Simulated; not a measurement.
# SiH (doublet): SPW92, PBE, BLYP over a scan of the distance Si1–H2, cc-pVTZ

How well do these functionals follow the top wave-function level for SiH (doublet) over a scan of the distance Si1–H2?

Method: cc-pVTZ, all electrons in the functionals; program: unnamed code, Gaussian basis.

The runs, in order: SPW92, PBE, BLYP, at 1.206 Å; 1.366 Å; 1.532 Å; 1.661 Å; 1.860 Å; 2.144 Å; 2.416 Å; 2.877 Å; 3.448 Å; 4.158 Å; 5.264 Å.

22 further runs of the same task are left out: 1 for a known fault of the program, 19 that didn't finish, 2 set aside as unsound or not needed.

### 1 The geometry

The geometry derives from a PBE0/def2-TZVP stationary point (not a proven minimum). One bond is set to the value named and the two fragments are kept rigid.

2 atoms, charge 0, spin multiplicity 2.

Atoms are counted from 1 here; the program's logs count them from 0.

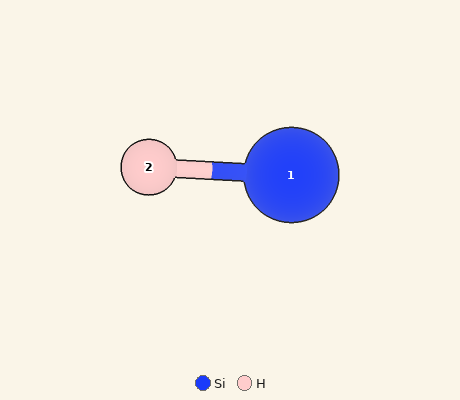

The structure; silicon blue, hydrogen pink; atoms are numbered from 1 in the order of the file.

Coordinates:

```xyz
2
charge 0, multiplicity 2
Si    0.0000    0.0000    0.0000
H     0.0000    0.0000    1.5317
```

No dispersion term is added.

The geometry shown and the zero of energy belong to the point 1.532 Å. The yardstick, FCI, and other wave-function levels (R restricted, U unrestricted, valence and pair active spaces) come from earlier runs.

### 2 SPW92, 1.206 Å

Input file in.yaml:

```yaml
crystal:
  periodic: [false, false, false]
  atoms:
    - {symbol: Si, position_ang: [0.000000, 0.000000, 0.000000]}
    - {symbol: H, position_ang: [0.000000, 0.000000, 1.206000]}
basis:
  gaussian: {orbitals: cc-pVTZ}
magnetization: {spin_polarized: true, initial_magnetization: 1}
hamiltonian: {xc: {name: SPW92}}
```

Started as:

```sh
dft run in.yaml --threads 1 --pin off --events-out ev --progress --plain --max-ram 2393MiB
```

Output, cut to the lines that bear on the results:

```text
Functional definition: SPW92
  name "SPW92"
  cite "Dirac, Proc. Camb. Phil. Soc. 26, 376 (1930) doi:10.1017/S0305004100016108"
  cite "Slater, Phys. Rev. 81, 385 (1951) doi:10.1103/PhysRev.81.385"
  cite "Perdew & Wang, Phys. Rev. B 45, 13244 (1992) doi:10.1103/PhysRevB.45.13244"
[...]
335 factors; their error is unknown
[...]
mean field -7857.59437830 eV, -288.7612673339 hartree, gradient 8.5e-6 eV, S^2 0.752019; 2 other end points of the search recorded, 0 dependent functions left out
reference -7857.59440055 eV, -288.7612681513 hartree; 8, 7 occupied and 40, 41 virtual orbitals, 335 factors
Total energy: -7857.59440055 eV, -288.7612681513 hartree
```

It took 0.33 s on 1 thread of Arm Neoverse V2, shared host.

From the report: ⟨S²⟩ of the determinant 0.752 (pure doublet: 0.75).

### 3 SPW92, 1.366 Å

in.yaml: that of step 2 with these lines changed.

```diff
@@ -4,3 +4,3 @@
     - {symbol: Si, position_ang: [0.000000, 0.000000, 0.000000]}
-    - {symbol: H, position_ang: [0.000000, 0.000000, 1.206000]}
+    - {symbol: H, position_ang: [0.000000, 0.000000, 1.366000]}
 basis:
```

Launched as before.

Output, cut to the lines that bear on the results:

```text
Functional definition: SPW92
  name "SPW92"
  cite "Dirac, Proc. Camb. Phil. Soc. 26, 376 (1930) doi:10.1017/S0305004100016108"
  cite "Slater, Phys. Rev. 81, 385 (1951) doi:10.1103/PhysRev.81.385"
  cite "Perdew & Wang, Phys. Rev. B 45, 13244 (1992) doi:10.1103/PhysRevB.45.13244"
[...]
335 factors; their error is unknown
[...]
mean field -7858.67688180 eV, -288.8010486036 hartree, gradient 5.4e-5 eV, S^2 0.752010; 2 other end points of the search recorded, 0 dependent functions left out
reference -7858.67690387 eV, -288.8010494147 hartree; 8, 7 occupied and 40, 41 virtual orbitals, 335 factors
Total energy: -7858.67690387 eV, -288.8010494147 hartree
```

Wall time 0.36 s (1 thread of Arm Neoverse V2, shared host).

From the report: ⟨S²⟩ of the determinant 0.752 (pure doublet: 0.75).

### 4 SPW92, 1.532 Å

in.yaml: that of step 3 with these lines changed.

```diff
@@ -4,3 +4,3 @@
     - {symbol: Si, position_ang: [0.000000, 0.000000, 0.000000]}
-    - {symbol: H, position_ang: [0.000000, 0.000000, 1.366000]}
+    - {symbol: H, position_ang: [0.000000, 0.000000, 1.531705]}
 basis:
```

Launched as before.

Output, cut to the lines that bear on the results:

```text
Functional definition: SPW92
  name "SPW92"
  cite "Dirac, Proc. Camb. Phil. Soc. 26, 376 (1930) doi:10.1017/S0305004100016108"
  cite "Slater, Phys. Rev. 81, 385 (1951) doi:10.1103/PhysRev.81.385"
  cite "Perdew & Wang, Phys. Rev. B 45, 13244 (1992) doi:10.1103/PhysRevB.45.13244"
[...]
335 factors; their error is unknown
[...]
mean field -7858.97558397 eV, -288.8120257059 hartree, gradient 1.1e-6 eV, S^2 0.752048; 1 other end points of the search recorded, 0 dependent functions left out
reference -7858.97560626 eV, -288.8120265252 hartree; 8, 7 occupied and 40, 41 virtual orbitals, 335 factors
Total energy: -7858.97560626 eV, -288.8120265252 hartree
```

It took 0.33 s on 1 thread of Arm Neoverse V2, shared host.

From the report: ⟨S²⟩ of the determinant 0.752 (pure doublet: 0.75).

### 5 SPW92, 1.661 Å

in.yaml: that of step 4 with these lines changed.

```diff
@@ -4,3 +4,3 @@
     - {symbol: Si, position_ang: [0.000000, 0.000000, 0.000000]}
-    - {symbol: H, position_ang: [0.000000, 0.000000, 1.531705]}
+    - {symbol: H, position_ang: [0.000000, 0.000000, 1.661000]}
 basis:
```

The command is unchanged.

Output, cut to the lines that bear on the results:

```text
Functional definition: SPW92
  name "SPW92"
  cite "Dirac, Proc. Camb. Phil. Soc. 26, 376 (1930) doi:10.1017/S0305004100016108"
  cite "Slater, Phys. Rev. 81, 385 (1951) doi:10.1103/PhysRev.81.385"
  cite "Perdew & Wang, Phys. Rev. B 45, 13244 (1992) doi:10.1103/PhysRevB.45.13244"
[...]
335 factors; their error is unknown
[...]
mean field -7858.90579432 eV, -288.8094609836 hartree, gradient 4.5e-5 eV, S^2 0.752149; 1 other end points of the search recorded, 0 dependent functions left out
reference -7858.90581696 eV, -288.8094618157 hartree; 8, 7 occupied and 40, 41 virtual orbitals, 335 factors
Total energy: -7858.90581696 eV, -288.8094618157 hartree
```

Run time: 0.3 s. Hardware: 1 thread of Arm Neoverse V2, shared host.

From the report: ⟨S²⟩ of the determinant 0.752 (pure doublet: 0.75).

From 1.532 Å: +0.070 eV.

### 6 SPW92, 1.860 Å

in.yaml: that of step 5 with these lines changed.

```diff
@@ -4,3 +4,3 @@
     - {symbol: Si, position_ang: [0.000000, 0.000000, 0.000000]}
-    - {symbol: H, position_ang: [0.000000, 0.000000, 1.661000]}
+    - {symbol: H, position_ang: [0.000000, 0.000000, 1.860000]}
 basis:
```

Launched as before.

Output, cut to the lines that bear on the results:

```text
Functional definition: SPW92
  name "SPW92"
  cite "Dirac, Proc. Camb. Phil. Soc. 26, 376 (1930) doi:10.1017/S0305004100016108"
  cite "Slater, Phys. Rev. 81, 385 (1951) doi:10.1103/PhysRev.81.385"
  cite "Perdew & Wang, Phys. Rev. B 45, 13244 (1992) doi:10.1103/PhysRevB.45.13244"
[...]
335 factors; their error is unknown
[...]
mean field -7858.55053119 eV, -288.7964053044 hartree, gradient 3.7e-6 eV, S^2 0.752567; 1 other end points of the search recorded, 0 dependent functions left out
reference -7858.55055429 eV, -288.7964061531 hartree; 8, 7 occupied and 40, 41 virtual orbitals, 335 factors
Total energy: -7858.55055429 eV, -288.7964061531 hartree
```

Wall time 0.3 s (1 thread of Arm Neoverse V2, shared host).

From the report: ⟨S²⟩ of the determinant 0.753 (pure doublet: 0.75).

From 1.532 Å: +0.425 eV.

### 7 SPW92, 2.144 Å

in.yaml: that of step 6 with these lines changed.

```diff
@@ -4,3 +4,3 @@
     - {symbol: Si, position_ang: [0.000000, 0.000000, 0.000000]}
-    - {symbol: H, position_ang: [0.000000, 0.000000, 1.860000]}
+    - {symbol: H, position_ang: [0.000000, 0.000000, 2.144000]}
 basis:
```

The command is unchanged.

Output, cut to the lines that bear on the results:

```text
Functional definition: SPW92
  name "SPW92"
  cite "Dirac, Proc. Camb. Phil. Soc. 26, 376 (1930) doi:10.1017/S0305004100016108"
  cite "Slater, Phys. Rev. 81, 385 (1951) doi:10.1103/PhysRev.81.385"
  cite "Perdew & Wang, Phys. Rev. B 45, 13244 (1992) doi:10.1103/PhysRevB.45.13244"
[...]
335 factors; their error is unknown
[...]
mean field -7857.85946757 eV, -288.7710091847 hartree, gradient 6.3e-5 eV, S^2 0.754659; 7 other end points of the search recorded, 0 dependent functions left out
reference -7857.85949126 eV, -288.7710100554 hartree; 8, 7 occupied and 40, 41 virtual orbitals, 335 factors
Total energy: -7857.85949126 eV, -288.7710100554 hartree
```

Wall time 0.87 s (1 thread of Arm Neoverse V2, shared host).

From the report: ⟨S²⟩ of the determinant 0.755 (pure doublet: 0.75).

From 1.532 Å: +1.116 eV.

### 8 SPW92, 2.416 Å

in.yaml: that of step 7 with these lines changed.

```diff
@@ -4,3 +4,3 @@
     - {symbol: Si, position_ang: [0.000000, 0.000000, 0.000000]}
-    - {symbol: H, position_ang: [0.000000, 0.000000, 2.144000]}
+    - {symbol: H, position_ang: [0.000000, 0.000000, 2.416000]}
 basis:
```

Same command.

Output, cut to the lines that bear on the results:

```text
Functional definition: SPW92
  name "SPW92"
  cite "Dirac, Proc. Camb. Phil. Soc. 26, 376 (1930) doi:10.1017/S0305004100016108"
  cite "Slater, Phys. Rev. 81, 385 (1951) doi:10.1103/PhysRev.81.385"
  cite "Perdew & Wang, Phys. Rev. B 45, 13244 (1992) doi:10.1103/PhysRevB.45.13244"
[...]
335 factors; their error is unknown
[...]
mean field -7857.19618507 eV, -288.7466340025 hartree, gradient 4.2e-6 eV, S^2 0.763573; 12 other end points of the search recorded, 0 dependent functions left out
reference -7857.19620889 eV, -288.7466348778 hartree; 8, 7 occupied and 40, 41 virtual orbitals, 335 factors
Total energy: -7857.19620889 eV, -288.7466348778 hartree
```

Wall time 0.96 s (1 thread of Arm Neoverse V2, shared host).

From the report: ⟨S²⟩ of the determinant 0.764 (pure doublet: 0.75).

From 1.532 Å: +1.779 eV.

### 9 SPW92, 2.877 Å

in.yaml: that of step 8 with these lines changed.

```diff
@@ -4,3 +4,3 @@
     - {symbol: Si, position_ang: [0.000000, 0.000000, 0.000000]}
-    - {symbol: H, position_ang: [0.000000, 0.000000, 2.416000]}
+    - {symbol: H, position_ang: [0.000000, 0.000000, 2.877000]}
 basis:
```

Same command.

Output, cut to the lines that bear on the results:

```text
Functional definition: SPW92
  name "SPW92"
  cite "Dirac, Proc. Camb. Phil. Soc. 26, 376 (1930) doi:10.1017/S0305004100016108"
  cite "Slater, Phys. Rev. 81, 385 (1951) doi:10.1103/PhysRev.81.385"
  cite "Perdew & Wang, Phys. Rev. B 45, 13244 (1992) doi:10.1103/PhysRevB.45.13244"
[...]
335 factors; their error is unknown
[...]
mean field -7856.29913794 eV, -288.7136681286 hartree, gradient 1.9e-5 eV, S^2 0.995172; 7 other end points of the search recorded, 0 dependent functions left out
reference -7856.29916229 eV, -288.7136690233 hartree; 8, 7 occupied and 40, 41 virtual orbitals, 335 factors
Total energy: -7856.29916229 eV, -288.7136690233 hartree
```

It took 0.72 s on 1 thread of Arm Neoverse V2, shared host.

From the report: ⟨S²⟩ of the determinant 0.995 (pure doublet: 0.75).

From 1.532 Å: +2.676 eV.

### 10 SPW92, 3.448 Å

in.yaml: that of step 9 with these lines changed.

```diff
@@ -4,3 +4,3 @@
     - {symbol: Si, position_ang: [0.000000, 0.000000, 0.000000]}
-    - {symbol: H, position_ang: [0.000000, 0.000000, 2.877000]}
+    - {symbol: H, position_ang: [0.000000, 0.000000, 3.448000]}
 basis:
```

Launched as before.

Output, cut to the lines that bear on the results:

```text
Functional definition: SPW92
  name "SPW92"
  cite "Dirac, Proc. Camb. Phil. Soc. 26, 376 (1930) doi:10.1017/S0305004100016108"
  cite "Slater, Phys. Rev. 81, 385 (1951) doi:10.1103/PhysRev.81.385"
  cite "Perdew & Wang, Phys. Rev. B 45, 13244 (1992) doi:10.1103/PhysRevB.45.13244"
[...]
335 factors; their error is unknown
[...]
mean field -7855.78027298 eV, -288.6946001929 hartree, gradient 8.3e-6 eV, S^2 1.477571; 13 other end points of the search recorded, 0 dependent functions left out
reference -7855.78029786 eV, -288.6946011074 hartree; 8, 7 occupied and 40, 41 virtual orbitals, 335 factors
Total energy: -7855.78029786 eV, -288.6946011074 hartree
```

It took 1.6 s on 1 thread of Arm Neoverse V2, shared host.

From the report: ⟨S²⟩ of the determinant 1.478 (pure doublet: 0.75). The determinant is far from a pure spin state, so its energy mixes those of several spin states (harmless only where they are near-degenerate, as at dissociation).

From 1.532 Å: +3.195 eV.

### 11 SPW92, 4.158 Å

in.yaml: that of step 10 with these lines changed.

```diff
@@ -4,3 +4,3 @@
     - {symbol: Si, position_ang: [0.000000, 0.000000, 0.000000]}
-    - {symbol: H, position_ang: [0.000000, 0.000000, 3.448000]}
+    - {symbol: H, position_ang: [0.000000, 0.000000, 4.158000]}
 basis:
```

The command is unchanged.

Output, cut to the lines that bear on the results:

```text
Functional definition: SPW92
  name "SPW92"
  cite "Dirac, Proc. Camb. Phil. Soc. 26, 376 (1930) doi:10.1017/S0305004100016108"
  cite "Slater, Phys. Rev. 81, 385 (1951) doi:10.1103/PhysRev.81.385"
  cite "Perdew & Wang, Phys. Rev. B 45, 13244 (1992) doi:10.1103/PhysRevB.45.13244"
[...]
335 factors; their error is unknown
[...]
mean field -7855.57462233 eV, -288.6870426709 hartree, gradient 2.6e-6 eV, S^2 1.681476; 14 other end points of the search recorded, 0 dependent functions left out
reference -7855.57464770 eV, -288.6870436031 hartree; 8, 7 occupied and 40, 41 virtual orbitals, 335 factors
Total energy: -7855.57464770 eV, -288.6870436031 hartree
```

It took 1.7 s on 1 thread of Arm Neoverse V2, shared host.

From the report: ⟨S²⟩ of the determinant 1.681 (pure doublet: 0.75). The determinant is far from a pure spin state, so its energy mixes those of several spin states (harmless only where they are near-degenerate, as at dissociation).

From 1.532 Å: +3.401 eV.

### 12 SPW92, 5.264 Å

in.yaml: that of step 11 with these lines changed.

```diff
@@ -4,3 +4,3 @@
     - {symbol: Si, position_ang: [0.000000, 0.000000, 0.000000]}
-    - {symbol: H, position_ang: [0.000000, 0.000000, 4.158000]}
+    - {symbol: H, position_ang: [0.000000, 0.000000, 5.264000]}
 basis:
```

Same command.

Output, cut to the lines that bear on the results:

```text
Functional definition: SPW92
  name "SPW92"
  cite "Dirac, Proc. Camb. Phil. Soc. 26, 376 (1930) doi:10.1017/S0305004100016108"
  cite "Slater, Phys. Rev. 81, 385 (1951) doi:10.1103/PhysRev.81.385"
  cite "Perdew & Wang, Phys. Rev. B 45, 13244 (1992) doi:10.1103/PhysRevB.45.13244"
[...]
335 factors; their error is unknown
[...]
mean field -7855.51221899 eV, -288.6847493903 hartree, gradient 3.1e-6 eV, S^2 1.747649; 6 other end points of the search recorded, 0 dependent functions left out
reference -7855.51224754 eV, -288.6847504398 hartree; 8, 7 occupied and 40, 41 virtual orbitals, 335 factors
Total energy: -7855.51224754 eV, -288.6847504398 hartree
```

Run time: 1.2 s. Hardware: 1 thread of Arm Neoverse V2, shared host.

From the report: ⟨S²⟩ of the determinant 1.748 (pure doublet: 0.75). The determinant is far from a pure spin state, so its energy mixes those of several spin states (harmless only where they are near-degenerate, as at dissociation).

From 1.532 Å: +3.463 eV.

### 13 PBE, 1.206 Å

Input file in.yaml:

```yaml
crystal:
  periodic: [false, false, false]
  atoms:
    - {symbol: Si, position_ang: [0.000000, 0.000000, 0.000000]}
    - {symbol: H, position_ang: [0.000000, 0.000000, 1.206000]}
basis:
  gaussian: {orbitals: cc-pVTZ}
magnetization: {spin_polarized: true, initial_magnetization: 1}
hamiltonian: {xc: {name: PBE}}
output: {orbitals: {seedname: orbitals}}
```

Launched as before.

Output, cut to the lines that bear on the results:

```text
Functional definition: PBE
  name "PBE"
  cite "Perdew, Burke & Ernzerhof, Phys. Rev. Lett. 77, 3865 (1996) doi:10.1103/PhysRevLett.77.3865"
  parent pbe
[...]
335 factors; their error is unknown
[...]
mean field -7885.57097130 eV, -289.7893881634 hartree, gradient 4.4e-6 eV, S^2 0.755384; 4 other end points of the search recorded, 0 dependent functions left out
reference -7885.57099679 eV, -289.7893891002 hartree; 8, 7 occupied and 40, 41 virtual orbitals, 335 factors
Total energy: -7885.57099679 eV, -289.7893891002 hartree
```

It took 0.6 s on 1 thread of Arm Neoverse V2, shared host.

From the report: ⟨S²⟩ of the determinant 0.755 (pure doublet: 0.75).

### 14 PBE, 1.366 Å

in.yaml: that of step 13 with these lines changed.

```diff
@@ -4,3 +4,3 @@
     - {symbol: Si, position_ang: [0.000000, 0.000000, 0.000000]}
-    - {symbol: H, position_ang: [0.000000, 0.000000, 1.206000]}
+    - {symbol: H, position_ang: [0.000000, 0.000000, 1.366000]}
 basis:
```

The command is unchanged.

Output, cut to the lines that bear on the results:

```text
Functional definition: PBE
  name "PBE"
  cite "Perdew, Burke & Ernzerhof, Phys. Rev. Lett. 77, 3865 (1996) doi:10.1103/PhysRevLett.77.3865"
  parent pbe
[...]
335 factors; their error is unknown
[...]
mean field -7886.65536087 eV, -289.8292387451 hartree, gradient 4.5e-5 eV, S^2 0.755322; 4 other end points of the search recorded, 0 dependent functions left out
reference -7886.65538615 eV, -289.8292396740 hartree; 8, 7 occupied and 40, 41 virtual orbitals, 335 factors
Total energy: -7886.65538615 eV, -289.8292396740 hartree
```

Wall time 0.63 s (1 thread of Arm Neoverse V2, shared host).

From the report: ⟨S²⟩ of the determinant 0.755 (pure doublet: 0.75).

### 15 PBE, 1.532 Å

in.yaml: that of step 14 with these lines changed.

```diff
@@ -4,3 +4,3 @@
     - {symbol: Si, position_ang: [0.000000, 0.000000, 0.000000]}
-    - {symbol: H, position_ang: [0.000000, 0.000000, 1.366000]}
+    - {symbol: H, position_ang: [0.000000, 0.000000, 1.531705]}
 basis:
```

Launched as before.

Output, cut to the lines that bear on the results:

```text
Functional definition: PBE
  name "PBE"
  cite "Perdew, Burke & Ernzerhof, Phys. Rev. Lett. 77, 3865 (1996) doi:10.1103/PhysRevLett.77.3865"
  parent pbe
[...]
335 factors; their error is unknown
[...]
mean field -7886.95329892 eV, -289.8401877665 hartree, gradient 3.0e-5 eV, S^2 0.755266; 4 other end points of the search recorded, 0 dependent functions left out
reference -7886.95332448 eV, -289.8401887057 hartree; 8, 7 occupied and 40, 41 virtual orbitals, 335 factors
Total energy: -7886.95332448 eV, -289.8401887057 hartree
```

It took 0.63 s on 1 thread of Arm Neoverse V2, shared host.

From the report: ⟨S²⟩ of the determinant 0.755 (pure doublet: 0.75).

### 16 PBE, 1.661 Å

in.yaml: that of step 15 with these lines changed.

```diff
@@ -4,3 +4,3 @@
     - {symbol: Si, position_ang: [0.000000, 0.000000, 0.000000]}
-    - {symbol: H, position_ang: [0.000000, 0.000000, 1.531705]}
+    - {symbol: H, position_ang: [0.000000, 0.000000, 1.661000]}
 basis:
```

The command is unchanged.

Output, cut to the lines that bear on the results:

```text
Functional definition: PBE
  name "PBE"
  cite "Perdew, Burke & Ernzerhof, Phys. Rev. Lett. 77, 3865 (1996) doi:10.1103/PhysRevLett.77.3865"
  parent pbe
[...]
335 factors; their error is unknown
[...]
mean field -7886.88260420 eV, -289.8375897831 hartree, gradient 1.7e-5 eV, S^2 0.755260; 2 other end points of the search recorded, 0 dependent functions left out
reference -7886.88263009 eV, -289.8375907348 hartree; 8, 7 occupied and 40, 41 virtual orbitals, 335 factors
Total energy: -7886.88263009 eV, -289.8375907348 hartree
```

Run time: 0.57 s. Hardware: 1 thread of Arm Neoverse V2, shared host.

From the report: ⟨S²⟩ of the determinant 0.755 (pure doublet: 0.75).

From 1.532 Å: +0.071 eV.

### 17 PBE, 1.860 Å

in.yaml: that of step 16 with these lines changed.

```diff
@@ -4,3 +4,3 @@
     - {symbol: Si, position_ang: [0.000000, 0.000000, 0.000000]}
-    - {symbol: H, position_ang: [0.000000, 0.000000, 1.661000]}
+    - {symbol: H, position_ang: [0.000000, 0.000000, 1.860000]}
 basis:
```

The command is unchanged.

Output, cut to the lines that bear on the results:

```text
Functional definition: PBE
  name "PBE"
  cite "Perdew, Burke & Ernzerhof, Phys. Rev. Lett. 77, 3865 (1996) doi:10.1103/PhysRevLett.77.3865"
  parent pbe
[...]
335 factors; their error is unknown
[...]
mean field -7886.52660531 eV, -289.8245070656 hartree, gradient 4.7e-5 eV, S^2 0.755443; 3 other end points of the search recorded, 0 dependent functions left out
reference -7886.52663160 eV, -289.8245080315 hartree; 8, 7 occupied and 40, 41 virtual orbitals, 335 factors
Total energy: -7886.52663160 eV, -289.8245080315 hartree
```

Run time: 0.57 s. Hardware: 1 thread of Arm Neoverse V2, shared host.

From the report: ⟨S²⟩ of the determinant 0.755 (pure doublet: 0.75).

From 1.532 Å: +0.427 eV.

### 18 PBE, 2.144 Å

in.yaml: that of step 17 with these lines changed.

```diff
@@ -4,3 +4,3 @@
     - {symbol: Si, position_ang: [0.000000, 0.000000, 0.000000]}
-    - {symbol: H, position_ang: [0.000000, 0.000000, 1.860000]}
+    - {symbol: H, position_ang: [0.000000, 0.000000, 2.144000]}
 basis:
```

The command is unchanged.

Output, cut to the lines that bear on the results:

```text
Functional definition: PBE
  name "PBE"
  cite "Perdew, Burke & Ernzerhof, Phys. Rev. Lett. 77, 3865 (1996) doi:10.1103/PhysRevLett.77.3865"
  parent pbe
[...]
335 factors; their error is unknown
[...]
mean field -7885.83725382 eV, -289.7991738654 hartree, gradient 3.0e-5 eV, S^2 0.757175; 8 other end points of the search recorded, 0 dependent functions left out
reference -7885.83728061 eV, -289.7991748500 hartree; 8, 7 occupied and 40, 41 virtual orbitals, 335 factors
Total energy: -7885.83728061 eV, -289.7991748500 hartree
```

Run time: 1.5 s. Hardware: 1 thread of Arm Neoverse V2, shared host.

From the report: ⟨S²⟩ of the determinant 0.757 (pure doublet: 0.75).

From 1.532 Å: +1.116 eV.

### 19 PBE, 2.416 Å

in.yaml: that of step 18 with these lines changed.

```diff
@@ -4,3 +4,3 @@
     - {symbol: Si, position_ang: [0.000000, 0.000000, 0.000000]}
-    - {symbol: H, position_ang: [0.000000, 0.000000, 2.144000]}
+    - {symbol: H, position_ang: [0.000000, 0.000000, 2.416000]}
 basis:
```

Same command.

Output, cut to the lines that bear on the results:

```text
Functional definition: PBE
  name "PBE"
  cite "Perdew, Burke & Ernzerhof, Phys. Rev. Lett. 77, 3865 (1996) doi:10.1103/PhysRevLett.77.3865"
  parent pbe
[...]
335 factors; their error is unknown
[...]
mean field -7885.17981932 eV, -289.7750135931 hartree, gradient 4.3e-6 eV, S^2 0.769623; 13 other end points of the search recorded, 0 dependent functions left out
reference -7885.17984610 eV, -289.7750145774 hartree; 8, 7 occupied and 40, 41 virtual orbitals, 335 factors
Total energy: -7885.17984610 eV, -289.7750145774 hartree
```

Wall time 2.3 s (1 thread of Arm Neoverse V2, shared host).

From the report: ⟨S²⟩ of the determinant 0.770 (pure doublet: 0.75).

From 1.532 Å: +1.773 eV.

[end of part 1 of 2]
